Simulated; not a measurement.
**BHCl₂ (singlet): one geometry, many settings at a displaced geometry (v2)**

What do other methods and options give for BHCl₂ (singlet) at this geometry, and how long do they take?

The runs use an electronic-structure code, Gaussian basis; the settings change from run to run.

19 further runs of the same task are left out: 2 for a known fault of the program, 7 that didn't finish, 10 set aside as unsound or not needed.

## Step 1: The geometry

The geometry is a PBE0/def2-TZVP stationary point (not a proven minimum) with its atoms shifted at random (size 0.100 Å).

4 atoms, charge 0, spin multiplicity 1.

Atoms are counted from 1 here; the program's logs count them from 0.

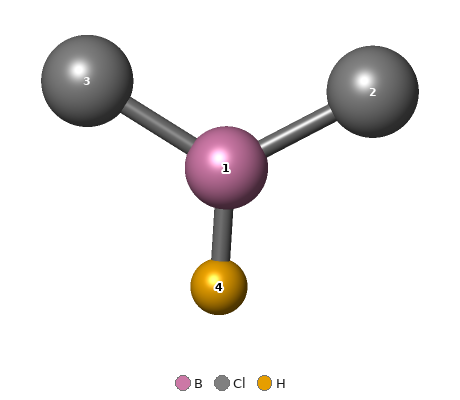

The structure; boron pink, chlorine grey, hydrogen amber; atoms are numbered from 1 in the order of the file.

As a file:

```
B     0.10854   -0.71266   -0.00670
Cl   -0.05633    0.15300   -1.50254
Cl    0.02029    0.12058    1.50416
H     0.10340   -1.97871    0.01493
```

## Step 2: CCSD(T) on RHF/STO-3G

The input, in.yaml:

```yaml
crystal:
  periodic: [false, false, false]
  atoms:
    - {symbol: B, position_ang: [0.108544, -0.712665, -0.006695]}
    - {symbol: Cl, position_ang: [-0.056330, 0.152999, -1.502542]}
    - {symbol: Cl, position_ang: [0.020291, 0.120576, 1.504159]}
    - {symbol: H, position_ang: [0.103399, -1.978709, 0.014932]}
basis:
  gaussian: {orbitals: STO-3G}
magnetization: {spin_polarized: false}
correlation: {method: ccsd_t, electrons: valence}
accuracy: high
output: {forces: true}
```

The run is started by

```bash
dft run in.yaml --threads 1 --pin off --events-out ev --progress --plain --max-ram 2393MiB
```

The program printed:

```text
Functional definition: HF
  name "HF"
  cite "Fock, Z. Phys. 61, 126 (1930) doi:10.1007/BF01340294"
  parent pbe
  exchange = exact_x
  correlation = 0
426 factors; integrals over basis functions are off by at most 2.6e-8 eV
mean field evaluation 1: about -25417.7527 eV, gradient 2.3e1 eV
mean field evaluation 2: about -25417.7945 eV, gradient 2.3e1 eV
mean field evaluation 4: about -25420.1840 eV, gradient 1.2e0 eV
mean field evaluation 8: about -25420.1898 eV, gradient 2.2e-5 eV
mean field evaluation 16: about -25420.1347 eV, gradient 1.2e0 eV
mean field -25420.18980157 eV, -934.1747447840 hartree, gradient 1.2e-8 eV, S^2 0.000000; 0 other end points of the search recorded, 0 dependent functions left out
11 core orbitals not correlated: weight in the atoms' cores, before any rotation towards them, 1.000 or more for the frozen orbitals, at most 0.000 for the correlated occupied ones
reference -25420.18980157 eV, -934.1747447840 hartree; 9, 9 occupied and 4, 4 virtual orbitals, 426 factors
second order -1.49592195 eV of doubles, -0.00000000 eV of singles
cycle   1  -1.70905453 eV  change   -2.1e-1 eV  update   6.3e-2
cycle   2  -1.84995367 eV  change   -1.4e-1 eV  update   2.1e-2
cycle   3  -1.88058514 eV  change   -3.1e-2 eV  update   8.9e-3
cycle   4  -1.87961855 eV  change    9.7e-4 eV  update   2.2e-3
cycle   5  -1.87916700 eV  change    4.5e-4 eV  update   4.4e-4
cycle   6  -1.87909536 eV  change    7.2e-5 eV  update   1.2e-4
cycle   7  -1.87905077 eV  change    4.5e-5 eV  update   3.2e-5
cycle   8  -1.87906225 eV  change   -1.1e-5 eV  update   1.3e-5
cycle   9  -1.87906467 eV  change   -2.4e-6 eV  update   5.1e-6
cycle  10  -1.87906277 eV  change    1.9e-6 eV  update   1.3e-6
cycle  11  -1.87906283 eV  change   -5.9e-8 eV  update   3.1e-7
cycle  12  -1.87906287 eV  change   -3.7e-8 eV  update   5.4e-8
cycle  13  -1.87906292 eV  change   -5.0e-8 eV  update   1.9e-8
cycle  14  -1.87906251 eV  change    4.1e-7 eV  update   9.1e-8
cycle  15  -1.87906239 eV  change    1.2e-7 eV  update   3.1e-8
cycle  16  -1.87906238 eV  change    5.5e-9 eV  update   6.4e-9
cycle  17  -1.87906238 eV  change   4.1e-10 eV  update   1.6e-9
perturbative correction -0.06766648 eV, -0.0024866973 hartree
the calculation of the forces begins
Total energy: -25422.13653043 eV, -934.2462857502 hartree
Atom 0 at     0.108544    -0.712665    -0.006695 Å, force    -0.500482    -3.403827    -0.071663 eV/Å
Atom 1 at    -0.056330     0.152999    -1.502542 Å, force     0.086890     0.541474    -1.296025 eV/Å
Atom 2 at     0.020291     0.120576     1.504159 Å, force     0.132644     0.793560     1.565870 eV/Å
Atom 3 at     0.103399    -1.978709     0.014932 Å, force     0.280949     2.068794    -0.198183 eV/Å
Dipole moment:     0.054363    -0.173667    -0.001410 e Å
```

Wall time 0.51 s (1 thread of Arm Neoverse V1, shared host).

From the report: correlation -1.9467 eV; T1 0.013; largest double amplitude 0.05.

## Step 3: HF/cc-pVDZ

in.yaml: that of step 2 with these lines changed.

```diff
@@ -8,6 +8,5 @@
 basis:
-  gaussian: {orbitals: STO-3G}
+  gaussian: {orbitals: cc-pVDZ}
 magnetization: {spin_polarized: false}
-correlation: {method: ccsd_t, electrons: valence}
-accuracy: high
-output: {forces: true}
+hamiltonian: {xc: hf}
+output: {orbitals: {seedname: orbitals}}
```

The command is unchanged.

The program printed:

```text
Functional definition: HF
  name "HF"
  cite "Fock, Z. Phys. 61, 126 (1930) doi:10.1007/BF01340294"
  parent pbe
  exchange = exact_x
  correlation = 0
563 factors; integrals over basis functions are off by at most 1.2e-3 eV
mean field evaluation 1: about -25696.0655 eV, gradient 1.5e1 eV
mean field evaluation 2: about -25696.1174 eV, gradient 1.6e1 eV
mean field evaluation 4: about -25697.0325 eV, gradient 1.8e0 eV
mean field evaluation 8: about -25697.0522 eV, gradient 3.0e-4 eV
mean field -25697.05220737 eV, -944.3492505333 hartree, gradient 2.7e-5 eV, S^2 0.000000; 0 other end points of the search recorded, 0 dependent functions left out
reference -25697.05220737 eV, -944.3492505333 hartree; 20, 20 occupied and 35, 35 virtual orbitals, 563 factors
Total energy: -25697.05220737 eV, -944.3492505333 hartree
```

Run time: 0.39 s. Hardware: 1 thread of Arm Neoverse V1, shared host.

## Step 4: CISDT/STO-3G

in.yaml: that of step 3 with these lines changed.

```diff
@@ -8,5 +8,5 @@
 basis:
-  gaussian: {orbitals: cc-pVDZ}
-magnetization: {spin_polarized: false}
-hamiltonian: {xc: hf}
-output: {orbitals: {seedname: orbitals}}
+  gaussian: {orbitals: STO-3G}
+correlation: {active_space: {ras: {orbitals: [9, 0, 4], electrons: 18, max_holes: 3, max_particles: 3}, fixed_orbitals: true}}
+accuracy: high
+output: {forces: true}
```

Launched as before.

The program printed:

```text
Functional definition: HF
  name "HF"
  cite "Fock, Z. Phys. 61, 126 (1930) doi:10.1007/BF01340294"
  parent pbe
  exchange = exact_x
  correlation = 0
426 factors; integrals over basis functions are off by at most 2.6e-8 eV
mean field evaluation 1: about -25417.7527 eV, gradient 2.3e1 eV
mean field evaluation 2: about -25417.7945 eV, gradient 2.3e1 eV
mean field evaluation 4: about -25420.1840 eV, gradient 1.2e0 eV
mean field evaluation 8: about -25420.1898 eV, gradient 2.2e-5 eV
mean field -25420.18980157 eV, -934.1747447840 hartree, gradient 1.2e-8 eV, S^2 0.000000; 0 other end points of the search recorded, 0 dependent functions left out
reference -25420.18980157 eV, -934.1747447840 hartree; 20, 20 occupied and 4, 4 virtual orbitals, 426 factors
state -25422.09030738 eV, -934.2445870845 hartree
the calculation of the forces begins
Total energy: -25422.09030738 eV, -934.2445870845 hartree
Atom 0 at     0.108544    -0.712665    -0.006695 Å, force    -0.507914    -3.463770    -0.069767 eV/Å
Atom 1 at    -0.056330     0.152999    -1.502542 Å, force     0.089864     0.534270    -1.280103 eV/Å
Atom 2 at     0.020291     0.120576     1.504159 Å, force     0.134727     0.787972     1.550420 eV/Å
Atom 3 at     0.103399    -1.978709     0.014932 Å, force     0.283322     2.141528    -0.200550 eV/Å
Dipole moment:     0.055356    -0.178519    -0.001597 e Å
```

It took 0.6 s on 1 thread of Arm Neoverse V1, shared host.

From the report: 18,025 determinants.

## Step 5: BCCD on RHF/cc-pVDZ

in.yaml: that of step 4 with these lines changed.

```diff
@@ -8,5 +8,4 @@
 basis:
-  gaussian: {orbitals: STO-3G}
-correlation: {active_space: {ras: {orbitals: [9, 0, 4], electrons: 18, max_holes: 3, max_particles: 3}, fixed_orbitals: true}}
-accuracy: high
-output: {forces: true}
+  gaussian: {orbitals: cc-pVDZ}
+magnetization: {spin_polarized: false}
+correlation: {method: bccd, electrons: outside_noble_gas}
```

Launched as before.

The program printed:

```text
Functional definition: HF
  name "HF"
  cite "Fock, Z. Phys. 61, 126 (1930) doi:10.1007/BF01340294"
  parent pbe
  exchange = exact_x
  correlation = 0
563 factors; integrals over basis functions are off by at most 1.2e-3 eV
mean field evaluation 1: about -25696.0655 eV, gradient 1.5e1 eV
mean field evaluation 2: about -25696.1174 eV, gradient 1.6e1 eV
mean field evaluation 4: about -25697.0325 eV, gradient 1.8e0 eV
mean field evaluation 8: about -25697.0522 eV, gradient 3.0e-4 eV
mean field evaluation 16: about -25697.0510 eV, gradient 5.4e-1 eV
mean field -25697.05220737 eV, -944.3492505333 hartree, gradient 6.7e-6 eV, S^2 0.000000; 0 other end points of the search recorded, 0 dependent functions left out
11 core orbitals not correlated: weight in the atoms' cores, before any rotation towards them, 1.000 or more for the frozen orbitals, at most 0.000 for the correlated occupied ones
reference -25697.05220737 eV, -944.3492505333 hartree; 9, 9 occupied and 35, 35 virtual orbitals, 563 factors
second order -9.63511833 eV of doubles, -0.00000000 eV of singles
cycle   1  -10.23931928 eV  change   -6.0e-1 eV  update   7.0e-2
cycle   2  -10.43929717 eV  change   -2.0e-1 eV  update   2.1e-2
cycle   3  -10.48603334 eV  change   -4.7e-2 eV  update   1.2e-2
cycle   4  -10.48026041 eV  change    5.8e-3 eV  update   3.7e-3
cycle   5  -10.47722056 eV  change    3.0e-3 eV  update   1.2e-3
cycle   6  -10.47689249 eV  change    3.3e-4 eV  update   2.9e-4
cycle   7  -10.47690742 eV  change   -1.5e-5 eV  update   5.7e-5
cycle   8  -10.47692559 eV  change   -1.8e-5 eV  update   2.0e-5
Total energy: -25707.52913296 eV, -944.7342704473 hartree
```

Wall time 0.93 s (1 thread of Arm Neoverse V1, shared host).

From the report: correlation -10.4769 eV; largest double amplitude 0.03.

## Step 6: BCCD(T) on RHF/cc-pVDZ

in.yaml: that of step 5 with these lines changed.

```diff
@@ -10,2 +10,4 @@
 magnetization: {spin_polarized: false}
-correlation: {method: bccd, electrons: outside_noble_gas}
+correlation: {method: bccd_t, electrons: outside_noble_gas}
+scf: {lower_state_search: off}
+output: {forces: true}
```

Launched as before.

The program printed:

```text
Functional definition: HF
  name "HF"
  cite "Fock, Z. Phys. 61, 126 (1930) doi:10.1007/BF01340294"
  parent pbe
  exchange = exact_x
  correlation = 0
these checks for a lower state are left out or cut short: starts, cluster_reference, orbital_swaps, neighbouring_geometries, increment
563 factors; integrals over basis functions are off by at most 1.2e-3 eV
mean field evaluation 1: about -25696.0655 eV, gradient 1.5e1 eV
mean field evaluation 2: about -25696.1174 eV, gradient 1.6e1 eV
mean field evaluation 4: about -25697.0325 eV, gradient 1.8e0 eV
mean field evaluation 8: about -25697.0522 eV, gradient 3.0e-4 eV
mean field -25697.05220737 eV, -944.3492505333 hartree, gradient 6.7e-6 eV, S^2 0.000000; 0 other end points of the search recorded, 0 dependent functions left out
11 core orbitals not correlated: weight in the atoms' cores, before any rotation towards them, 1.000 or more for the frozen orbitals, at most 0.000 for the correlated occupied ones
reference -25697.05220737 eV, -944.3492505333 hartree; 9, 9 occupied and 35, 35 virtual orbitals, 563 factors
second order -9.63511833 eV of doubles, -0.00000000 eV of singles
cycle   1  -10.23931928 eV  change   -6.0e-1 eV  update   7.0e-2
cycle   2  -10.43929717 eV  change   -2.0e-1 eV  update   2.1e-2
cycle   3  -10.48603334 eV  change   -4.7e-2 eV  update   1.2e-2
cycle   4  -10.48026041 eV  change    5.8e-3 eV  update   3.7e-3
cycle   5  -10.47722056 eV  change    3.0e-3 eV  update   1.2e-3
cycle   6  -10.47689249 eV  change    3.3e-4 eV  update   2.9e-4
cycle   7  -10.47690742 eV  change   -1.5e-5 eV  update   5.7e-5
cycle   8  -10.47692559 eV  change   -1.8e-5 eV  update   2.0e-5
cycle   9  -10.47692483 eV  change    7.7e-7 eV  update   8.8e-6
perturbative correction -0.28300351 eV, -0.0104001870 hartree
the calculation of the forces begins
Total energy: -25707.81213570 eV, -944.7446706062 hartree
Atom 0 at     0.108544    -0.712665    -0.006695 Å, force    -0.582756    -1.959183    -0.046013 eV/Å
Atom 1 at    -0.056330     0.152999    -1.502542 Å, force     0.152326     0.180985    -0.533444 eV/Å
Atom 2 at     0.020291     0.120576     1.504159 Å, force     0.162435     0.398367     0.741391 eV/Å
Atom 3 at     0.103399    -1.978709     0.014932 Å, force     0.267994     1.379830    -0.161934 eV/Å
Dipole moment:     0.027063    -0.060177     0.001428 e Å
Checks for a lower state left out: starts, cluster_reference, orbital_swaps, neighbouring_geometries, increment
```

Run time: 3.3 s. Hardware: 1 thread of Arm Neoverse V1, shared host.

From the report: correlation -10.7599 eV; largest double amplitude 0.03.

[end of part 1 of 2]
